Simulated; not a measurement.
# Ta2AlC2N: one candidate of a structure search, part 2 of 3

Aim: relax a trial structure of Ta2AlC2N and see where it ends.

DFT PBE, scalar-relativistic, plane waves, PAW. The steps go on from the part before.

## 5. Spin check on a coarse mesh

Contents of input.yaml:

```yaml
crystal:
  lattice:
    - [2.7336225179, 0.0, 0.0]
    - [-1.3668112589, 2.3673865448, 0.0]
    - [0.0, 0.0, 18.0379584485]
  atoms:
    - { symbol: Ta, position: [0.6666666667, 0.3333333333, 0.5753148771], spin: 1.0 }
    - { symbol: Ta, position: [0.6666666667, 0.3333333333, 0.3108166917], spin: 1.0 }
    - { symbol: Al, position: [0.0, 0.0, 0.4439131076] }
    - { symbol: C, position: [0.0, 0.0, 0.1419986091] }
    - { symbol: C, position: [0.0, 0.0, 0.2231053448] }
    - { symbol: "N", position: [0.6666666667, 0.3333333333, 0.1104563897] }
basis:
  ecutwfc: 420
kpoints:
  mp_grid: { grid: [6, 6, 1] }
hamiltonian:
  xc: pbe
scf:
  occupations: { method: gaussian, width: 0.1 }
  lower_state_search: "off"
output:
  forces: true
  stress: true
  eigenvalues: true
  populations: true
magnetization:
  spin_polarized: true
```

The run is started by

```sh
dft run input.yaml --threads 1 --pin off --max-ram 2560MiB --backend cpu --events-out ev --progress --plain --runs-dir out
```

What it wrote, cut to the lines that bear on the results:

```text
[...]
SCF converged after 19 iterations
Magnetization: -0.0000 μB (21.0000 up, 21.0000 down)
Absolute magnetization: 0.0000 μB (∫|ρ↑−ρ↓|, with the PAW one-centre terms)
Spin contamination: 0.0000 ħ² per cell (⟨S²⟩ above its minimum at these occupations)
[...]
       -0.000000       0.000000       0.014979
  P = ⅓ Tr σ = 0.0977 GPa (0.977 kbar)
--- Band table (eV; the first three rows and the last of 14) ---
[... band rows left out ...]
[...]
--- Löwdin populations: 6 sites ---
  site symbol       q [e]    m [muB]
     0     Ta     12.8802    -0.0000
     1     Ta     12.6111    -0.0000
     2     Al      3.1072    -0.0000
     3      C      3.7013    -0.0000
     4      C      4.2843    -0.0000
     5      N      5.1789     0.0000
  spilling = 0.005641 (of n_electrons = 42.000000)
```

Wall time 23 s (1 thread of Intel Xeon at 2.50GHz (Skylake/Cascade Lake), shared host); peak memory 0.39 GiB.

By site:

```
atom  Löwdin electrons
 Ta1             12.88
 Ta2             12.61
 Al3              3.11
  C4              3.70
  C5              4.28
  N6              5.18
```

The Löwdin counts miss 0.24 of the 42 electrons, which the atomic orbitals do not span, so they are no charges.

The same cell is solved with trial moments on Ta. The largest site moment that stays is 0.00 μB and the cell's total 0.00 μB. The workflow keeps spin only above 0.25 μB on a site, so the next run goes without spin.

## 6. Final relaxation

The end of the coarse run is made exact in the group found at a tolerance of 0.06 Å and reduced to its primitive cell.

Contents of input.yaml:

```yaml
crystal:
  lattice:
    - [2.7336225179, 0.0, 0.0]
    - [-1.3668112589, 2.3673865448, 0.0]
    - [0.0, 0.0, 18.0379584485]
  atoms:
    - { symbol: Ta, position: [0.6666666667, 0.3333333333, 0.5753148771] }
    - { symbol: Ta, position: [0.6666666667, 0.3333333333, 0.3108166917] }
    - { symbol: Al, position: [0.0, 0.0, 0.4439131076] }
    - { symbol: C, position: [0.0, 0.0, 0.1419986091] }
    - { symbol: C, position: [0.0, 0.0, 0.2231053448] }
    - { symbol: "N", position: [0.6666666667, 0.3333333333, 0.1104563897] }
basis:
  ecutwfc: 420
kpoints:
  mp_grid: { grid: [18, 18, 2] }
hamiltonian:
  xc: pbe
scf:
  occupations: { method: gaussian, width: 0.1 }
output:
  forces: true
  stress: true
  eigenvalues: true
relax:
  adjacent_minimum: "off"
  f_tol: 0.01
  max_steps: 80
  cell: { stress_tol: 0.05 }
```

The run is started by

```sh
dft run input.yaml --threads 1 --pin off --max-ram 2560MiB --backend cpu --events-out ev --progress --plain --runs-dir out
```

What it wrote:

```text
Warning: RAYON_NUM_THREADS=1 ignored (pool sized by the plan → 1); use --threads N
Engine: dft, x86_64-unknown-linux-gnu
Pseudopotentials: kind: paw
Pseudopotential: Ta, paw, valence charge 13, recommended cutoff 420 eV (normal), Ta.paw
Pseudopotential: Al, paw, valence charge 3, recommended cutoff 420 eV (normal), Al.paw
Pseudopotential: C, paw, valence charge 4, recommended cutoff 420 eV (normal), C.paw
Pseudopotential: N, paw, valence charge 5, recommended cutoff 420 eV (normal), N.paw
Functional definition: PBE
  parameter kappa = 0.804
  parameter beta = 0.06672455060314922
  exchange = pbe_x(kappa = kappa, mu = beta*pi^2/3)
  correlation = pbe_c(beta = beta)
Crystal: 6 atoms, lattice volume = 116.733 Å³
Basis set: ecut = 420 eV, 2311 PW (Γ), exchange–correlation on 40×40×250 points (8 copies of the dense FFT grid, shifted against one another)
Bands: 27, of which v1, the nominal top of the filled ones, is band 21 counted from 1 (20 counted from 0)
Symmetry: 6 space group operations
Space group: P3m1 (ITA 156), of the structure as read, at distance tolerance 4.9e-5 Å
k-points: 74 of 648 (time reversal used)
Non-local potential: Ta, projectors of the file, l = 0: 3, l = 1: 2, l = 2: 2, l = 3: 1
Non-local potential: Al, projectors of the file, l = 0: 2, l = 1: 2, l = 2: 1
Non-local potential: C, projectors of the file, l = 0: 2, l = 1: 2, l = 2: 1
Non-local potential: N, projectors of the file, l = 0: 2, l = 1: 2, l = 2: 1
PAW form: soft (Blöchl's): semilocal exchange-correlation on the pseudo side does not see the compensation charge
PAW one-centre angular grid: Ta, 590 points (default); XC on 64 Gauss nodes
PAW one-centre angular grid: Al, 110 points (default); XC on 64 Gauss nodes
PAW one-centre angular grid: C, 110 points (default); XC on 64 Gauss nodes
PAW one-centre angular grid: N, 110 points (default); XC on 64 Gauss nodes
Initial density: superposition of atomic densities (neutral atoms: chi_scale 0, normalization atom), corrected by the library's trained network
Initial wavefunctions: pseudopotential atomic-orbital guess
Functional: x = pbe(κ = 0.804, μ = 0.2195149727645171), c = pbe(β = 0.06672455060314922)
SCF iter   1: F=—  HF=-21282.892515 eV  |F-HF|=—  |Δ(HF+E_count)|=         —  Δρ=2.94e-2  dr2=2.63e1  ethr=1.77e-3  ⟨swp⟩=7.6  Hψ=10712  notcnv=0
preconditioner: auto → LDOS  [metal: Δε(μ)=0.015 eV  Ē_g=8.267 eV  σ=0.100 eV  W_gap=0.08  n_scr=12 (ndim 8)  ℏωp=17.5 eV  f_vac=0.344  D(μ)=4.26/eV (n_scr^D=14)  β→1.0]
SCF iter   2: F=—  HF=-21282.535197 eV  |F-HF|=—  |Δ(HF+E_count)|=   3.57e-1  Δρ=1.28e-2  dr2=1.07e0  ethr=1.77e-3  ⟨swp⟩=3.2  Hψ=3731  notcnv=0  defer=80
SCF iter   3: F=—  HF=-21282.470283 eV  |F-HF|=—  |Δ(HF+E_count)|=   6.49e-2  Δρ=4.18e-3  dr2=2.53e-1  ethr=1.77e-3  ⟨swp⟩=2.2  Hψ=3159  notcnv=0  defer=76
SCF iter   4: F=—  HF=-21282.468636 eV  |F-HF|=—  |Δ(HF+E_count)|=   1.65e-3  Δρ=2.15e-3  dr2=1.14e-2  ethr=6.02e-4  ⟨swp⟩=1.8  Hψ=2106  notcnv=0  defer=76
SCF iter   5: F=—  HF=-21282.467137 eV  |F-HF|=—  |Δ(HF+E_count)|=   1.50e-3  Δρ=8.82e-4  dr2=8.94e-4  ethr=2.72e-5  ⟨swp⟩=2.1  Hψ=2846  notcnv=0  defer=76
SCF iter   6: F=—  HF=-21282.467116 eV  |F-HF|=—  |Δ(HF+E_count)|=   2.09e-5  Δρ=2.21e-4  dr2=1.44e-4  ethr=2.13e-6  ⟨swp⟩=2.0  Hψ=2949  notcnv=0  defer=76
SCF iter   7: F=—  HF=-21282.467133 eV  |F-HF|=—  |Δ(HF+E_count)|=   1.61e-5  Δρ=1.06e-4  dr2=1.82e-5  ethr=3.43e-7  ⟨swp⟩=2.4  Hψ=2833  notcnv=0  defer=76
SCF iter   8: F=—  HF=-21282.467195 eV  |F-HF|=—  |Δ(HF+E_count)|=   6.26e-5  Δρ=3.65e-5  dr2=3.08e-6  ethr=4.34e-8  ⟨swp⟩=2.4  Hψ=2990  notcnv=0  defer=74
SCF iter   9: F=—  HF=-21282.467196 eV  |F-HF|=—  |Δ(HF+E_count)|=   7.95e-7  Δρ=1.15e-5  dr2=1.32e-6  ethr=7.33e-9  ⟨swp⟩=2.4  Hψ=2958  notcnv=0  defer=74
SCF iter  10: F=—  HF=-21282.467196 eV  |F-HF|=—  |Δ(HF+E_count)|=   1.62e-8  Δρ=5.68e-6  dr2=1.78e-7  ethr=3.14e-9  ⟨swp⟩=1.0  Hψ=1925  notcnv=0  defer=74
SCF iter  11: F=-21282.467196 eV  HF=-21282.467196 eV  |F-HF|=1.13e-9  |Δ(HF+E_count)|=   2.47e-8  Δρ=1.91e-6  dr2=5.34e-9  ethr=2.38e-10  ⟨swp⟩=13.7  Hψ=9456  notcnv=0
SCF 1 converged in 11 iterations: F = -21282.467196 eV  dr2 = 5.34e-9
relax step   1: F+E_penalty+E_count = -21282.46719601 eV  Δ(F+E_penalty+E_count) = +0.000e0 eV  max|allowed force component| = 2.449e-1 eV/Å  Δτ_max = 0.0000 Å  P = +0.936 GPa  Ω = 116.733 Å³  (11 SCF iters, dr2 threshold 1.00e-7 eV, accepted)
Crystal: 6 atoms, lattice volume = 117.887 Å³
Basis set: ecut = 420 eV, 2299 PW (Γ), exchange–correlation on 40×40×250 points (8 copies of the dense FFT grid, shifted against one another)
Initial density: handed on by an earlier stage of this run
Initial wavefunctions: those handed on with the density
iter 1 solved again at ethr=3.54e-4 eV; its pass at ethr=3.10e-3 eV (dr2=1.49e-1 eV) is discarded
SCF iter   1: F=—  HF=-21282.482509 eV  |F-HF|=—  |Δ(HF+E_count)|=         —  Δρ=5.20e-3  dr2=1.45e-1  ethr=3.54e-4  ⟨swp⟩=1.9  Hψ=13108  notcnv=0
preconditioner: auto → LDOS  [metal: Δε(μ)=0.039 eV  Ē_g=7.880 eV  σ=0.100 eV  W_gap=0.22  n_scr=12 (ndim 8)  ℏωp=17.4 eV  f_vac=0.345  D(μ)=2.93/eV (n_scr^D=12)  β→1.0]
SCF iter   2: F=—  HF=-21282.474246 eV  |F-HF|=—  |Δ(HF+E_count)|=   8.26e-3  Δρ=3.52e-3  dr2=6.42e-2  ethr=3.44e-4  ⟨swp⟩=2.8  Hψ=3937  notcnv=0
SCF iter   3: F=—  HF=-21282.467598 eV  |F-HF|=—  |Δ(HF+E_count)|=   6.65e-3  Δρ=1.48e-3  dr2=3.96e-3  ethr=1.53e-4  ⟨swp⟩=2.3  Hψ=3566  notcnv=0  defer=4
SCF iter   4: F=—  HF=-21282.467131 eV  |F-HF|=—  |Δ(HF+E_count)|=   4.67e-4  Δρ=5.88e-4  dr2=5.85e-4  ethr=9.42e-6  ⟨swp⟩=2.1  Hψ=2970  notcnv=0  defer=4
SCF iter   5: F=—  HF=-21282.467088 eV  |F-HF|=—  |Δ(HF+E_count)|=   4.31e-5  Δρ=1.59e-4  dr2=2.44e-5  ethr=1.39e-6  ⟨swp⟩=2.0  Hψ=2843  notcnv=0  defer=4
SCF iter   6: F=—  HF=-21282.467098 eV  |F-HF|=—  |Δ(HF+E_count)|=   1.04e-5  Δρ=4.05e-5  dr2=2.55e-6  ethr=5.82e-8  ⟨swp⟩=2.2  Hψ=3331  notcnv=0  defer=3
SCF iter   7: F=-21282.467098 eV  HF=-21282.467098 eV  |F-HF|=7.03e-8  |Δ(HF+E_count)|=   1.37e-7  Δρ=9.96e-6  dr2=1.89e-7  ethr=1.43e-9  ⟨swp⟩=12.1  Hψ=11368  notcnv=0
the search or the solves at the SCF's close seem to have found levels that the self-consistency loop had missed (the run counts 3). By its estimate they hold under 1e-12 electrons; where the run keeps them, the occupations were computed again with them
SCF 2 converged in 7 iterations: F = -21282.467098 eV  dr2 = 1.89e-7
relax step   2: F+E_penalty+E_count = -21282.46709809 eV  Δ(F+E_penalty+E_count) = +9.791e-5 eV  max|allowed force component| = 2.692e-1 eV/Å  Δτ_max = 0.0581 Å  P = +0.166 GPa  Ω = 117.887 Å³  energy of the carried Pulay correction = -1.527e-3 eV  (7 SCF iters, dr2 threshold 6.00e-7 eV, accepted)
Crystal: 6 atoms, lattice volume = 117.494 Å³
iter 1 solved again at ethr=1.61e-4 eV; its pass at ethr=3.10e-3 eV (dr2=6.74e-2 eV) is discarded
SCF iter   1: F=—  HF=-21282.479816 eV  |F-HF|=—  |Δ(HF+E_count)|=         —  Δρ=4.17e-3  dr2=6.81e-2  ethr=1.61e-4  ⟨swp⟩=2.0  Hψ=11171  notcnv=0
preconditioner: auto → LDOS  [metal: Δε(μ)=0.039 eV  Ē_g=7.881 eV  σ=0.100 eV  W_gap=0.22  n_scr=12 (ndim 8)  ℏωp=17.5 eV  f_vac=0.344  D(μ)=2.86/eV (n_scr^D=12)  β→1.0]
SCF iter   2: F=—  HF=-21282.478041 eV  |F-HF|=—  |Δ(HF+E_count)|=   1.78e-3  Δρ=3.30e-3  dr2=2.49e-2  ethr=1.61e-4  ⟨swp⟩=2.1  Hψ=3377  notcnv=0
SCF iter   3: F=—  HF=-21282.474353 eV  |F-HF|=—  |Δ(HF+E_count)|=   3.69e-3  Δρ=1.09e-3  dr2=1.52e-3  ethr=5.92e-5  ⟨swp⟩=2.0  Hψ=2971  notcnv=0
SCF iter   4: F=—  HF=-21282.474072 eV  |F-HF|=—  |Δ(HF+E_count)|=   2.81e-4  Δρ=2.83e-4  dr2=2.17e-4  ethr=3.61e-6  ⟨swp⟩=2.1  Hψ=3126  notcnv=0
SCF iter   5: F=—  HF=-21282.474116 eV  |F-HF|=—  |Δ(HF+E_count)|=   4.39e-5  Δρ=8.71e-5  dr2=9.33e-6  ethr=5.16e-7  ⟨swp⟩=2.2  Hψ=2681  notcnv=0
SCF iter   6: F=—  HF=-21282.474120 eV  |F-HF|=—  |Δ(HF+E_count)|=   3.93e-6  Δρ=2.74e-5  dr2=2.51e-6  ethr=2.22e-8  ⟨swp⟩=2.5  Hψ=3618  notcnv=0
SCF iter   7: F=-21282.474120 eV  HF=-21282.474120 eV  |F-HF|=1.61e-8  |Δ(HF+E_count)|=   5.84e-8  Δρ=1.14e-5  dr2=1.31e-7  ethr=1.43e-9  ⟨swp⟩=8.8  Hψ=10871  notcnv=0
SCF 3 converged in 7 iterations: F = -21282.474120 eV  dr2 = 1.31e-7
relax step   3: F+E_penalty+E_count = -21282.47411992 eV  Δ(F+E_penalty+E_count) = -7.022e-3 eV  max|allowed force component| = 7.997e-2 eV/Å  Δτ_max = 0.0398 Å  P = +0.064 GPa  Ω = 117.494 Å³  energy of the carried Pulay correction = -1.008e-3 eV  (7 SCF iters, dr2 threshold 6.00e-7 eV, accepted)
[... 9 lines left out ...]
relax step   4: F+E_penalty+E_count = -21282.47437626 eV  Δ(F+E_penalty+E_count) = -2.563e-4 eV  max|allowed force component| = 4.640e-2 eV/Å  Δτ_max = 0.0056 Å  P = +0.002 GPa  Ω = 117.428 Å³  energy of the carried Pulay correction = -9.208e-4 eV  (5 SCF iters, dr2 threshold 4.00e-7 eV, accepted)
[... 12 lines left out ...]
relax step   5: F+E_penalty+E_count = -21282.47515505 eV  Δ(F+E_penalty+E_count) = -7.788e-4 eV  max|allowed force component| = 5.018e-3 eV/Å  Δτ_max = 0.0207 Å  P = +0.008 GPa  Ω = 116.961 Å³  energy of the carried Pulay correction = -3.019e-4 eV  (7 SCF iters, dr2 threshold 1.35e-7 eV, accepted)
[... 14 lines left out ...]
relax step   6: F+E_penalty+E_count = -21282.47579094 eV  Δ(F+E_penalty+E_count) = -6.359e-4 eV  max|allowed force component| = 2.185e-2 eV/Å  Δτ_max = 0.0198 Å  P = -0.007 GPa  Ω = 116.524 Å³  energy of the carried Pulay correction = +2.793e-4 eV  (10 SCF iters, accepted)
[... 11 lines left out ...]
relax step   7: F+E_penalty+E_count = -21282.47623908 eV  Δ(F+E_penalty+E_count) = -4.481e-4 eV  max|allowed force component| = 1.773e-2 eV/Å  Δτ_max = 0.0138 Å  P = -0.009 GPa  Ω = 116.206 Å³  energy of the carried Pulay correction = +7.028e-4 eV  (7 SCF iters, dr2 threshold 2.98e-8 eV, accepted)
[... 11 lines left out ...]
relax step   8: F+E_penalty+E_count = -21282.47658536 eV  Δ(F+E_penalty+E_count) = -3.463e-4 eV  max|allowed force component| = 5.105e-3 eV/Å  Δτ_max = 0.0106 Å  P = -0.003 GPa  Ω = 115.955 Å³  energy of the carried Pulay correction = +1.038e-3 eV  (7 SCF iters, dr2 threshold 1.96e-8 eV, accepted)
Basis set: ecut = 420 eV, 2273 PW (Γ), exchange–correlation on 40×40×240 points (8 copies of the dense FFT grid, shifted against one another)
Initial wavefunctions: pseudopotential atomic-orbital guess (no wavefunctions were taken with the density)
iter 1 solved again at ethr=1.64e-6 eV; its pass at ethr=3.10e-3 eV (dr2=6.89e-4 eV) is discarded
SCF iter   1: F=—  HF=-21282.475310 eV  |F-HF|=—  |Δ(HF+E_count)|=         —  Δρ=1.04e-4  dr2=7.37e-7  ethr=1.64e-6  ⟨swp⟩=4.0  Hψ=16451  notcnv=0
eigensolver tolerance schedule: the retry pair's looser diagonalisation over-reported the residual by 933.44 of it (diagonalisation noise at 0.98 of the residual, at the tolerance the schedule requests for it); recorded, not acted on — ethr = c·dr2/N_el stays at c = 1.0e-1
preconditioner: auto → LDOS  [metal: Δε(μ)=0.039 eV  Ē_g=7.867 eV  σ=0.100 eV  W_gap=0.22  n_scr=12 (ndim 8)  ℏωp=17.6 eV  f_vac=0.336  D(μ)=2.85/eV (n_scr^D=10)  β→1.0]
SCF iter   2: F=—  HF=-21282.475606 eV  |F-HF|=—  |Δ(HF+E_count)|=   2.95e-4  Δρ=1.21e-5  dr2=1.82e-7  ethr=1.75e-9  ⟨swp⟩=3.9  Hψ=4985  notcnv=0
SCF iter   3: F=—  HF=-21282.475606 eV  |F-HF|=—  |Δ(HF+E_count)|=   9.58e-8  Δρ=1.17e-5  dr2=1.85e-7  ethr=4.33e-10  ⟨swp⟩=2.2  Hψ=2967  notcnv=0
SCF iter   4: F=—  HF=-21282.475606 eV  |F-HF|=—  |Δ(HF+E_count)|=   7.23e-8  Δρ=3.44e-6  dr2=2.12e-8  ethr=4.33e-10  ⟨swp⟩=2.0  Hψ=2683  notcnv=0
SCF iter   5: F=—  HF=-21282.475606 eV  |F-HF|=—  |Δ(HF+E_count)|=   5.14e-9  Δρ=1.12e-6  dr2=1.82e-9  ethr=5.06e-11  ⟨swp⟩=2.0  Hψ=2822  notcnv=0
SCF iter   6: F=—  HF=-21282.475606 eV  |F-HF|=—  |Δ(HF+E_count)|=  3.97e-10  Δρ=1.72e-7  dr2=6.11e-11  ethr=4.33e-12  ⟨swp⟩=2.0  Hψ=2894  notcnv=0
SCF iter   7: F=-21282.475606 eV  HF=-21282.475606 eV  |F-HF|=3.64e-12  |Δ(HF+E_count)|=  1.82e-11  Δρ=3.20e-8  dr2=2.04e-12  ethr=1.00e-12  ⟨swp⟩=7.7  Hψ=9198  notcnv=0
SCF 9 converged in 7 iterations: F = -21282.475606 eV  dr2 = 2.04e-12
relax step   9: F+E_penalty+E_count = -21282.47560558 eV  Δ(F+E_penalty+E_count) = +9.798e-4 eV  max|allowed force component| = 3.439e-3 eV/Å  Δτ_max = 0.0000 Å  P = -0.018 GPa  Ω = 115.955 Å³  stress off target by 3.09e-2 GPa  SCF on the basis re-selected at this cell (its energy is not comparable with the rows above)  (7 SCF iters)
basis re-selected at this cell: Δ(F+E_penalty+E_count) = +9.798e-4 eV, ΔP = -0.015 GPa vs the last step (what re-selecting the basis moved, of the pressure what is left beyond the Pulay correction that the steps carried, after the strain that the cell walked since its last selection, with what the two solves' SCF thresholds leave and, on support functions, any second-order correction that the steps lacked; it is no measure of the basis error at this ecutwfc). The dense FFT grid was sized anew with the basis: this SCF ran on 20×20×120 points, the steps before it on 20×20×125, so part of this shift can come from that change (see relax.cell in the input reference). This SCF's stress stands 3.09e-2 GPa from its target on what of the cell is left free (relax.cell.stress_tol is 5.00e-2 GPa) and its largest allowed force component is 3.44e-3 eV/Å (relax.f_tol is 1.00e-2 eV/Å): within both
SCF converged after 7 iterations
Free energy (F): -21282.475606 eV
Harris-Foulkes:  -21282.475606 eV  (|F-HF|=3.64e-12)
Internal energy: -21282.461376 eV  (E = F + TS)
E sigma→0 (E₀):  -21282.468491 eV
Entropy (-TS):   -0.014230 eV (-2.372 meV/atom)
Fermi energy:    6.223896 eV
--- Per-component energies (eV) ---
  E_band       = -552.245106
  E_kinetic    = 1055.759416
  E_local      = -13352.487852  (includes V_loc(G=0)·N_el)
  E_nonlocal   = 140.987303
  E_hartree    = 6246.704783
  E_xc         = -630.163006
  E_vxc        = -628.973568  (∫ρ·V_xc dr)
  E_paw        = -17585.498303  (= ΣΔE_a)
  E_vpaw       = -260.940458  (= ΣTr[D̂ρ^β])
  E_aug_tail   = 0.000463  (compensation charges beyond the density's cutoff)
  E_ewald      = 2842.235820
  E_smearing   = -0.014230  (= −TS)
  E_closure    = 0.000000  (closes the sum)
  Σ components = -21282.475606   (vs F -21282.475606, Δ=0.00e0)
--- Forces (eV/Å), atoms counted from 1 ---
  atom   1  Ta     0.00000000     0.00000000     0.00017289
  atom   2  Ta    -0.00000000    -0.00000000     0.00041171
  atom   3  Al    -0.00000000    -0.00000000    -0.00034394
  atom   4  C      0.00000000     0.00000000    -0.00343960
  atom   5  C     -0.00000000    -0.00000000     0.00157582
  atom   6  N     -0.00000000    -0.00000000     0.00162100
  max |Σ_I F_I| component: 2.12e-6 eV/Å
--- Stress (GPa, compression-positive) ---
       -0.011425      -0.000000       0.000000
        0.000000      -0.011425       0.000000
        0.000000       0.000000      -0.030917
  P = ⅓ Tr σ = -0.0179 GPa (-0.179 kbar)
--- Band table (eV; the first three rows and the last of 74) ---
  k-point 0: bands = ["-61.2237", "-60.7486", "-27.9733", "-27.5053", "-26.8990", "-26.8990", "-26.5390", "-26.5390", "-12.9766", "-6.8140", "-3.5748", "-1.8269", "0.1614", "2.7053", "2.9488", "2.9488", "3.8708", "5.5574", "6.0450", "6.3161", "6.3161", "7.1959", "7.1959", "8.6143", "8.7902", "8.7902", "10.8197"]
  k-point 1: bands = ["-61.2237", "-60.7486", "-27.9733", "-27.5053", "-26.8990", "-26.8990", "-26.5390", "-26.5390", "-12.9766", "-6.8140", "-3.5748", "-1.8269", "0.1614", "2.7052", "2.9489", "2.9489", "3.8708", "5.5574", "6.0450", "6.3162", "6.3162", "7.1959", "7.1959", "8.6142", "8.7904", "8.7904", "10.8198"]
  k-point 2: bands = ["-61.2188", "-60.7435", "-27.9654", "-27.4960", "-26.9535", "-26.9110", "-26.5961", "-26.5513", "-12.9185", "-6.7659", "-3.4905", "-1.7399", "0.2809", "2.5642", "2.7864", "2.8542", "3.9403", "5.5896", "6.0366", "6.1344", "6.3948", "7.0349", "7.3326", "8.4744", "8.8159", "8.9702", "10.3612"]
  k-point 73: bands = ["-61.0360", "-60.5544", "-28.0643", "-28.0602", "-27.7721", "-27.7286", "-27.6726", "-27.1472", "-8.5771", "-7.3933", "-2.4172", "-2.0154", "0.9690", "2.3466", "2.4385", "3.5784", "3.6319", "4.0854", "4.6955", "5.4449", "5.7474", "6.1191", "6.1259", "8.1569", "8.4682", "9.8315", "10.1653"]
--- Relaxed structure (8 steps of the walk, 8 accepted, 1 SCFs on fresh bases) ---
  F+E_penalty+E_count = -21282.47560558 eV   max|allowed force component| = 3.439e-3 eV/Å   (the final SCF, on the basis selected at the relaxed cell)
  cell:  # Å, volume = 115.9550 Å³
    - [2.7475134175677325, -2.9014153271718574e-11, -1.016746077805724e-18]
    - [-1.373756708758739, 2.3794164168667655, -1.2410114782648032e-29]
    - [-6.709054883906477e-18, -3.8734746432314766e-18, 17.736963635732483]
  atoms:
    - { symbol: Ta, position: [0.6666666666666665, 0.3333333333333333, 0.5782147566978909] }
    - { symbol: Ta, position: [0.6666666666666665, 0.3333333333333333, 0.311793355021204] }
    - { symbol: Al, position: [-3.644270289610689e-17, 2.823656295761912e-19, 0.4459158940535969] }
    - { symbol: C, position: [-3.760663205011147e-17, -2.995989474367533e-19, 0.1398735887342466] }
    - { symbol: C, position: [-3.723733274909473e-17, -1.1494929692500282e-19, 0.222290022853496] }
    - { symbol: N, position: [0.6666666666666665, 0.3333333333333333, 0.10751740263956548] }
```

Wall time 8 min (1 thread of Intel Xeon at 2.50GHz (Skylake/Cascade Lake), shared host); peak memory 0.53 GiB.

Step by step:

```
step  E - E(step 1) (eV/cell)  largest force component (eV/Å)  pressure (GPa)  volume (Å³)
   1                   0.0000                          0.2449            0.94       116.73
   2                   0.0001                          0.2692            0.17       117.89
   3                  -0.0069                          0.0800            0.06       117.49
   4                  -0.0072                          0.0464            0.00       117.43
   5                  -0.0080                          0.0050            0.01       116.96
   6                  -0.0086                          0.0218           -0.01       116.52
   7                  -0.0090                          0.0177           -0.01       116.21
   8                  -0.0094                          0.0051            0.00       115.95
   9                  -0.0084                          0.0034           -0.02       115.95
```

Step 1 is the start. Step 9 repeats the geometry before it on a plane-wave basis chosen anew for that cell, so its energy need not be comparable with the rows above.

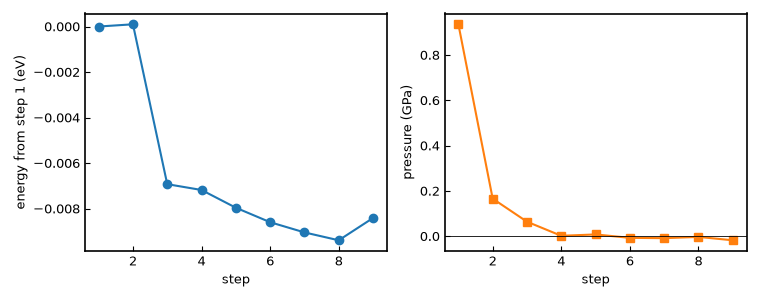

Energy and pressure along the relaxation.

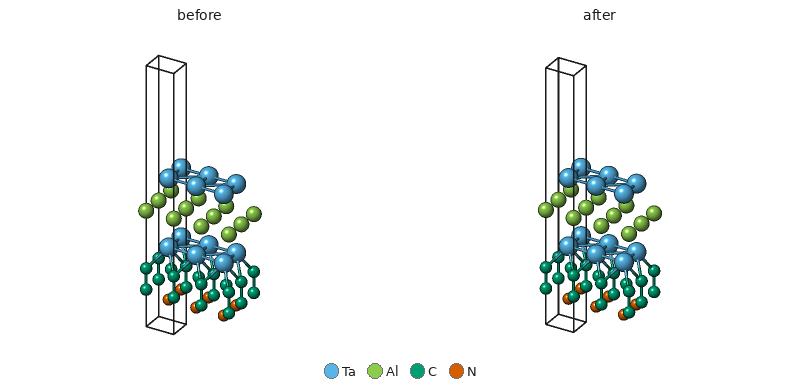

Before and after, at one scale.

|  | before | after | change |
| --- | --- | --- | --- |
| a (Å) | 2.734 | 2.748 | +0.5 % |
| b (Å) | 2.734 | 2.748 | +0.5 % |
| c (Å) | 18.038 | 17.737 | -1.7 % |
| volume (Å³/atom) | 19.46 | 19.33 | -0.7 % |
| shortest distance (Å) | 1.463 | 1.462 | -0.1 % |
| space group (0.01 Å) | P3m1 | P3m1 | same |

The run keeps the 6 symmetry operations of the start, so it could not have lowered the symmetry.

[end of part 2 of 3]
